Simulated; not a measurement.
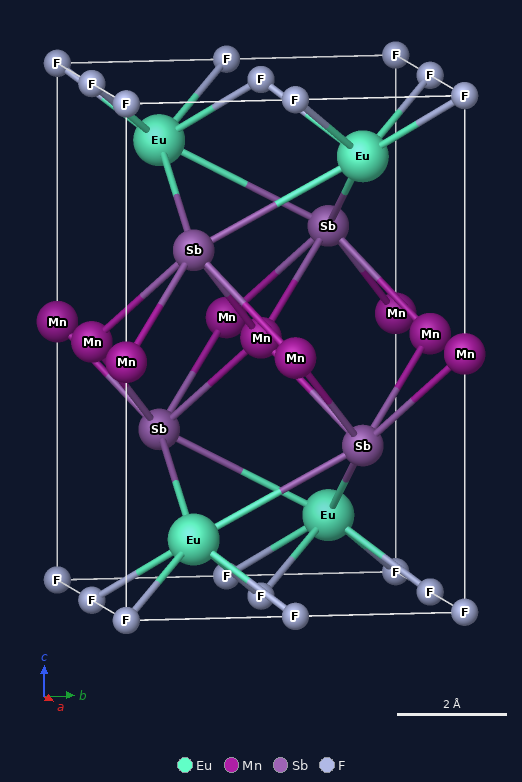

The structure as given in the input (ball-and-stick view of the cell of the calculation, seen slightly off an axis). An atom can appear more than once, as a periodic image.

**Geometry relaxation of EuMnSbF (charge +1) (part 1 of 3)**

- system: EuMnSbF (defect cell, 16 atoms in the cell, total charge +1)
- method: DFT PBE+U, scalar-relativistic, plane waves, PAW, Ueff = 4 eV on Eu f; Ueff = 7 eV on Mn d, spin-polarised

The structure derives from an entry of the Crystallography Open Database. It belongs to a series of runs on one base structure; here: charge +1, started evenly, atoms relaxed within the symmetry. Figures and captions count atoms from 1; the log counts them from 0 in places.

## The input
```yaml
crystal:
  lattice:
    - [-4.479788501, -4.479788501, 0.0]
    - [4.479788501, -4.479788501, 0.0]
    - [0.0, 0.0, 9.549041485]
  atoms:
    - { symbol: Eu, position: [0.75, 0.25, 0.1331148155], spin: 7.71 }
    - { symbol: Eu, position: [0.25, 0.75, 0.1331148155], spin: 7.71 }
    - { symbol: Eu, position: [0.75, 0.75, 0.8668851845], spin: 7.71 }
    - { symbol: Eu, position: [0.25, 0.25, 0.8668851845], spin: 7.71 }
    - { symbol: Mn, position: [0.5, 0.5, 0.5], spin: 5.17 }
    - { symbol: Mn, position: [1.0, 0.0, 0.5], spin: 5.17 }
    - { symbol: Mn, position: [0.0, 0.5, 0.5], spin: 5.17 }
    - { symbol: Mn, position: [0.5, 0.0, 0.5], spin: 5.17 }
    - { symbol: Sb, position: [0.25, 0.25, 0.3069761189] }
    - { symbol: Sb, position: [0.75, 0.75, 0.3069761189] }
    - { symbol: Sb, position: [0.75, 0.25, 0.6930238811] }
    - { symbol: Sb, position: [0.25, 0.75, 0.6930238811] }
    - { symbol: F, position: [0.0, 0.5, 0.0] }
    - { symbol: F, position: [0.5, 0.0, 0.0] }
    - { symbol: F, position: [0.5, 0.5, 0.0] }
    - { symbol: F, position: [0.0, 0.0, 0.0] }
total_charge: 1
basis:
  ecutwfc: 420
  xc_grid: 2
kpoints:
  mp_grid: { grid: [2, 2, 2], shift: [0.0, 0.0, 0.0] }
hamiltonian:
  xc: pbe
  hubbard:
    sites:
      - { species: Eu, l: f, u_eff: 4.0 }
      - { species: Mn, l: d, u_eff: 7.0 }
scf:
  occupations: { method: gaussian, width: 0.02 }
  lower_state_search: "off"
output:
  forces: true
  stress: false
  eigenvalues: true
  populations: true
  hubbard: { sites: [{ species: Eu, l: f }] }
magnetization:
  spin_polarized: true
relax:
  adjacent_minimum: "off"
  f_tol: 0.03
  max_steps: 20
```

Run on 8 threads of Arm Neoverse V1, 24 GiB of memory available, shared host.

Command:
```bash
dft run input.yaml --threads 8 --pin off --max-ram 14336MiB --backend cpu --events-out ev --progress --plain --runs-dir out
```

## Output
```
Eu: projections on atomic orbitals take those of the free atom [Kr 4d10] 4f7 5s2 5p6 5d0 6s2, of charge +0.00 (hamiltonian.pseudopotentials.projection_atoms); the dataset's partial waves leave at most 1.0e-3 of an orbital's norm unspanned inside its sphere
Mn: projections on atomic orbitals take those of the free atom [Ne] 3s2 3p6 3d5 4s2, of charge +0.00 (hamiltonian.pseudopotentials.projection_atoms); the dataset's partial waves leave at most 9.0e-7 of an orbital's norm unspanned inside its sphere
Sb: projections on atomic orbitals take those of the free atom [Kr] 4d10 5s2 5p3, of charge +0.00 (hamiltonian.pseudopotentials.projection_atoms); the dataset's partial waves leave at most 3.6e-6 of an orbital's norm unspanned inside its sphere
F: projections on atomic orbitals take those of the free atom [He] 2s2 2p5, of charge +0.00 (hamiltonian.pseudopotentials.projection_atoms); the dataset's partial waves leave at most 1.6e-8 of an orbital's norm unspanned inside its sphere
Engine: dft, aarch64-unknown-linux-gnu
Pseudopotentials: kind: paw
Pseudopotential: Eu, paw, valence charge 17, recommended cutoff 420 eV (normal), Eu.paw
Pseudopotential: Mn, paw, valence charge 15, recommended cutoff 420 eV (normal), Mn.paw
Pseudopotential: Sb, paw, valence charge 15, recommended cutoff 420 eV (normal), Sb.paw
Pseudopotential: F, paw, valence charge 7, recommended cutoff 420 eV (normal), F.paw
Functional definition: PBE
  parameter kappa = 0.804
  parameter beta = 0.06672455060314922
  exchange = pbe_x(kappa = kappa, mu = beta*pi^2/3)
  correlation = pbe_c(beta = beta)
Crystal: 16 atoms, lattice volume = 383.270 Å³
Basis set: ecut = 420 eV, 7515 PW (Γ), exchange–correlation on 90×90×128 points (8 copies of the dense FFT grid, shifted against one another)
Bands: 160, of which v1, the nominal top of the filled ones, is band 108 counted from 1 (107 counted from 0)
Symmetry: 32 space group operations
Space group: P4/nmm (ITA 129), of the structure as read, at distance tolerance 7.3e-5 Å
Magnetic group: BNS 129.411 (UNI 1071), of the structure as read, at distance tolerance 7.3e-5 Å
k-points: 6 of 8
Non-local potential: Eu, projectors of the file, l = 0: 3, l = 1: 2, l = 2: 2, l = 3: 3
Non-local potential: Mn, projectors of the file, l = 0: 3, l = 1: 2, l = 2: 3, l = 3: 1
Non-local potential: Sb, projectors of the file, l = 0: 2, l = 1: 2, l = 2: 2, l = 3: 2
Non-local potential: F, projectors of the file, l = 0: 2, l = 1: 2, l = 2: 1
PAW form: soft (Blöchl's): semilocal exchange-correlation on the pseudo side does not see the compensation charge
PAW one-centre angular grid: Eu, 590 points (default); XC on 64 Gauss nodes
PAW one-centre angular grid: Mn, 590 points (default); XC on 64 Gauss nodes
PAW one-centre angular grid: Sb, 590 points (default); XC on 64 Gauss nodes
PAW one-centre angular grid: F, 110 points (default); XC on 64 Gauss nodes
Initial density: superposition of atomic densities (chi_scale 0.1, normalization cell, long waves kept whole (reshape's long-wave potential 6.51 eV rms))
Starting moments: Σ|m| = 51.52 μB on 8 of 16 sites
Initial wavefunctions: pseudopotential atomic-orbital guess
Functional: x = pbe(κ = 0.804, μ = 0.2195149727645171), c = pbe(β = 0.06672455060314922)
SCF iter   1: F=—  HF=-80423.827535 eV  |F-HF|=—  |Δ(HF+E_count)|=         —  Δρ=5.16e-1 (↑5.15e-1 ↓5.16e-1)  dr2=1.14e4  dr2_m=2.22e2  M=5.000 μB ∫|m|=5.336 μB  β_m=0.30  ethr=3.10e-3  ⟨swp⟩=16.2  Hψ=13728  notcnv=0  defer=21
preconditioner: auto → Kerker (q_TF=auto, 2.478 Å⁻¹)  [metal: Δε(μ)=0.014 eV  Ē_g=13.514 eV  σ=0.020 eV  W_gap=0.38  n_scr=106 (ndim 8)  ℏωp=20.3 eV  f_vac=0.000  D(μ)=29.06/eV (n_scr^D=326)]
spin=Collinear: Kerker preconditioning applied to the charge; magnetization (m = ρ↑ − ρ↓) channel mixes plain (no charge-response kernel on spin).
SCF iter   2: F=—  HF=-80275.206534 eV  |F-HF|=—  |Δ(HF+E_count)|=    1.49e2  Δρ=6.41e-1 (↑4.18e-1 ↓6.41e-1)  dr2=4.17e3  dr2_m=6.69e1  M=15.500 μB ∫|m|=18.706 μB  β_m=0.30  ethr=3.10e-3  ⟨swp⟩=7.4  Hψ=8998  notcnv=0  defer=289
preconditioner: auto → Resta (q_TF=auto, 2.478 Å⁻¹)  ε∞=3.1  [insulator: Δε(μ)=0.392 eV  Ē_g=15.173 eV  σ=0.020 eV  W_gap=0.75  n_scr=106 (ndim 8)  ℏωp=22.0 eV  f_vac=0.000  D(μ)=22.47/eV (n_scr^D=228)  ε∞_Penn≈3.1]
spin=Collinear: Resta preconditioning applied to the charge; magnetization (m = ρ↑ − ρ↓) channel mixes plain (no charge-response kernel on spin).
SCF iter   3: F=—  HF=-80127.278046 eV  |F-HF|=—  |Δ(HF+E_count)|=    1.48e2  Δρ=4.42e-1 (↑4.42e-1 ↓3.08e-1)  dr2=2.53e3  dr2_m=2.31e1  M=15.930 μB ∫|m|=17.365 μB  β_m=0.30  ethr=3.10e-3  ⟨swp⟩=18.2  Hψ=17665  notcnv=0  defer=314
SCF iter   4: F=—  HF=-79861.776535 eV  |F-HF|=—  |Δ(HF+E_count)|=    2.66e2  Δρ=2.72e-1 (↑1.40e-1 ↓2.72e-1)  dr2=2.98e2  dr2_m=9.48e1  M=35.754 μB ∫|m|=36.684 μB  β_m=1.00  ethr=3.10e-3  ⟨swp⟩=15.9  Hψ=16129  notcnv=0  defer=406
SCF iter   5: F=—  HF=-79825.723586 eV  |F-HF|=—  |Δ(HF+E_count)|=    3.61e1  Δρ=2.28e-1 (↑1.87e-1 ↓2.28e-1)  dr2=8.19e2  dr2_m=3.53e0  M=35.450 μB ∫|m|=35.694 μB  β_m=0.30  ethr=3.10e-3  ⟨swp⟩=10.8  Hψ=8059  notcnv=0  defer=310
SCF iter   6: F=—  HF=-79851.582595 eV  |F-HF|=—  |Δ(HF+E_count)|=    2.59e1  Δρ=2.44e-1 (↑2.44e-1 ↓1.37e-1)  dr2=6.25e2  dr2_m=1.12e1  M=31.561 μB ∫|m|=32.186 μB  β_m=0.30  ethr=3.10e-3  ⟨swp⟩=13.8  Hψ=10954  notcnv=0  defer=406
Mixer restart at iter 6: flushing history
spin-set hold released at iteration 6 (site moments contracting): the magnetisation degrees of freedom join the quasi-Newton model from the next iteration; the mixer history was flushed
SCF iter   7: F=—  HF=-80095.094924 eV  |F-HF|=—  |Δ(HF+E_count)|=    2.44e2  Δρ=6.04e-1 (↑2.97e-1 ↓6.04e-1)  dr2=4.15e3  dr2_m=1.16e2  M=15.000 μB ∫|m|=15.504 μB  β_m=0.15  ethr=3.10e-3  ⟨swp⟩=12.4  Hψ=10328  notcnv=0  defer=288  recentre
SCF iter   8: F=—  HF=-79826.552928 eV  |F-HF|=—  |Δ(HF+E_count)|=    2.69e2  Δρ=1.41e-1 (↑1.41e-1 ↓1.40e-1)  dr2=1.13e1  dr2_m=6.80e1  M=47.000 μB ∫|m|=47.349 μB  β_m=0.13  ethr=3.10e-3  ⟨swp⟩=12.3  Hψ=9005  notcnv=0  defer=302
SCF iter   9: F=—  HF=-79828.888388 eV  |F-HF|=—  |Δ(HF+E_count)|=    2.34e0  Δρ=1.59e-1 (↑1.59e-1 ↓1.29e-1)  dr2=1.55e1  dr2_m=7.18e1  M=47.000 μB ∫|m|=48.035 μB  β_m=0.02  ethr=3.10e-3  ⟨swp⟩=7.6  Hψ=4518  notcnv=0  defer=277
SCF iter  10: F=—  HF=-79832.963708 eV  |F-HF|=—  |Δ(HF+E_count)|=    4.08e0  Δρ=1.56e-1 (↑1.56e-1 ↓1.16e-1)  dr2=2.85e1  dr2_m=6.31e1  M=47.000 μB ∫|m|=48.277 μB  β_m=0.11  ethr=3.10e-3  ⟨swp⟩=8.2  Hψ=3972  notcnv=0  defer=282
SCF iter  11: F=—  HF=-79831.795492 eV  |F-HF|=—  |Δ(HF+E_count)|=    1.17e0  Δρ=1.81e-1 (↑1.81e-1 ↓1.30e-1)  dr2=1.02e1  dr2_m=8.45e1  M=47.000 μB ∫|m|=48.083 μB  β_m=0.38  ethr=3.10e-3  ⟨swp⟩=13.1  Hψ=9673  notcnv=0  defer=282
SCF iter  12: F=—  HF=-79837.838229 eV  |F-HF|=—  |Δ(HF+E_count)|=    6.04e0  Δρ=1.85e-1 (↑1.85e-1 ↓1.22e-1)  dr2=1.61e1  dr2_m=8.20e1  M=47.000 μB ∫|m|=48.153 μB  β_m=0.54  ethr=3.10e-3  ⟨swp⟩=8.8  Hψ=5552  notcnv=0  defer=265
SCF iter  13: F=—  HF=-79837.083174 eV  |F-HF|=—  |Δ(HF+E_count)|=   7.55e-1  Δρ=1.95e-1 (↑1.95e-1 ↓1.32e-1)  dr2=1.62e1  dr2_m=9.29e1  M=47.000 μB ∫|m|=48.075 μB  β_m=0.77  ethr=3.10e-3  ⟨swp⟩=4.7  Hψ=3023  notcnv=0  defer=264
SCF iter  14: F=—  HF=-79835.071055 eV  |F-HF|=—  |Δ(HF+E_count)|=    2.01e0  Δρ=2.01e-1 (↑2.01e-1 ↓1.41e-1)  dr2=1.51e1  dr2_m=1.01e2  M=47.000 μB ∫|m|=48.034 μB  β_m=0.03  ethr=3.10e-3  ⟨swp⟩=4.7  Hψ=3291  notcnv=0  defer=262
SCF iter  15: F=—  HF=-79835.236239 eV  |F-HF|=—  |Δ(HF+E_count)|=   1.65e-1  Δρ=1.91e-1 (↑1.91e-1 ↓1.40e-1)  dr2=1.19e1  dr2_m=9.52e1  M=47.000 μB ∫|m|=48.020 μB  β_m=0.07  ethr=3.10e-3  ⟨swp⟩=6.9  Hψ=4526  notcnv=0  defer=265
SCF iter  16: F=—  HF=-79838.123842 eV  |F-HF|=—  |Δ(HF+E_count)|=    2.89e0  Δρ=1.81e-1 (↑1.81e-1 ↓1.27e-1)  dr2=1.68e1  dr2_m=8.23e1  M=47.000 μB ∫|m|=48.196 μB  β_m=0.12  ethr=3.10e-3  ⟨swp⟩=8.2  Hψ=4956  notcnv=0  defer=284
SCF iter  17: F=—  HF=-79844.081414 eV  |F-HF|=—  |Δ(HF+E_count)|=    5.96e0  Δρ=1.07e-1 (↑1.07e-1 ↓9.46e-2)  dr2=4.89e0  dr2_m=3.39e1  M=47.000 μB ∫|m|=47.550 μB  β_m=0.56  ethr=3.10e-3  ⟨swp⟩=11.8  Hψ=9211  notcnv=0  defer=295
SCF iter  18: F=—  HF=-79850.644140 eV  |F-HF|=—  |Δ(HF+E_count)|=    6.56e0  Δρ=2.90e-2 (↑2.90e-2 ↓1.34e-2)  dr2=3.66e0  dr2_m=6.71e-1  M=47.000 μB ∫|m|=48.700 μB  β_m=0.59  ethr=2.27e-3  ⟨swp⟩=10.3  Hψ=7561  notcnv=0  defer=311
SCF iter  19: F=—  HF=-79850.325972 eV  |F-HF|=—  |Δ(HF+E_count)|=   3.18e-1  Δρ=6.94e-3 (↑6.94e-3 ↓4.74e-3)  dr2=3.43e-1  dr2_m=4.44e-2  M=47.000 μB ∫|m|=48.691 μB  β_m=0.68  ethr=1.70e-3  ⟨swp⟩=10.2  Hψ=6152  notcnv=0  defer=301
SCF iter  20: F=—  HF=-79850.419969 eV  |F-HF|=—  |Δ(HF+E_count)|=   9.40e-2  Δρ=6.77e-3 (↑6.77e-3 ↓2.67e-3)  dr2=2.02e-1  dr2_m=3.96e-2  M=47.000 μB ∫|m|=48.598 μB  β_m=0.60  ethr=1.60e-4  ⟨swp⟩=9.8  Hψ=5772  notcnv=0  defer=311
SCF iter  21: F=—  HF=-79850.384797 eV  |F-HF|=—  |Δ(HF+E_count)|=   3.52e-2  Δρ=2.18e-3 (↑2.18e-3 ↓7.60e-4)  dr2=2.59e-2  dr2_m=4.10e-3  M=47.000 μB ∫|m|=48.665 μB  β_m=0.77  ethr=9.38e-5  ⟨swp⟩=6.4  Hψ=3510  notcnv=0  defer=312
SCF iter  22: F=—  HF=-79850.384317 eV  |F-HF|=—  |Δ(HF+E_count)|=   4.80e-4  Δρ=5.85e-4 (↑5.85e-4 ↓1.96e-4)  dr2=2.32e-3  dr2_m=2.63e-4  M=47.000 μB ∫|m|=48.696 μB  β_m=0.86  ethr=1.20e-5  ⟨swp⟩=6.4  Hψ=3786  notcnv=0  defer=308
SCF iter  23: F=—  HF=-79850.384651 eV  |F-HF|=—  |Δ(HF+E_count)|=   3.34e-4  Δρ=6.59e-5 (↑6.59e-5 ↓5.87e-5)  dr2=7.01e-5  dr2_m=1.01e-6  M=47.000 μB ∫|m|=48.712 μB  β_m=0.93  ethr=1.08e-6  ⟨swp⟩=4.6  Hψ=3605  notcnv=0  defer=291
SCF iter  24: F=—  HF=-79850.384721 eV  |F-HF|=—  |Δ(HF+E_count)|=   6.91e-5  Δρ=4.17e-5 (↑4.17e-5 ↓2.68e-5)  dr2=3.33e-5  dr2_m=8.07e-7  M=47.000 μB ∫|m|=48.713 μB  β_m=0.85  ethr=3.26e-8  ⟨swp⟩=3.5  Hψ=3661  notcnv=0  defer=279
SCF iter  25: F=-79850.384720 eV  HF=-79850.384721 eV  |F-HF|=4.83e-7  |Δ(HF+E_count)|=   1.54e-8  Δρ=1.54e-5 (↑1.54e-5 ↓6.35e-6)  dr2=1.51e-6  dr2_m=1.44e-7  M=47.000 μB ∫|m|=48.713 μB  ethr=1.05e-8  ⟨swp⟩=19.6  Hψ=15685  notcnv=0
SCF 1 converged in 25 iterations: F = -79850.384720 eV  dr2 = 1.51e-6
  greatest PAW one-centre occupation: 1.002 electrons in one spin orbital (limit 2), on the Mn atom at site 7 (counted from 0), in its partial waves of l = 1
relax step   1: F+E_penalty+E_count = -79850.38472007 eV  Δ(F+E_penalty+E_count) = +0.000e0 eV  max|allowed force component| = 2.185e-1 eV/Å  Δτ_max = 0.0000 Å  (25 SCF iters, dr2 threshold 2.25e-5 eV, accepted)
Initial density: handed on by an earlier stage of this run
Starting moments: Σ|m| = 51.52 μB on 8 of 16 sites; this step starts from the density that it was given
Initial wavefunctions: those handed on with the density
iter 1 solved again at ethr=2.75e-4 eV; its pass at ethr=3.10e-3 eV (dr2=5.92e-1 eV) is discarded
```

Timing: the PBE+U relaxation behind this (16 atoms in its input) took 64 s (wall time) on 8 threads of Arm Neoverse V1. The machine was shared, so the time is rough. The program was a development build.
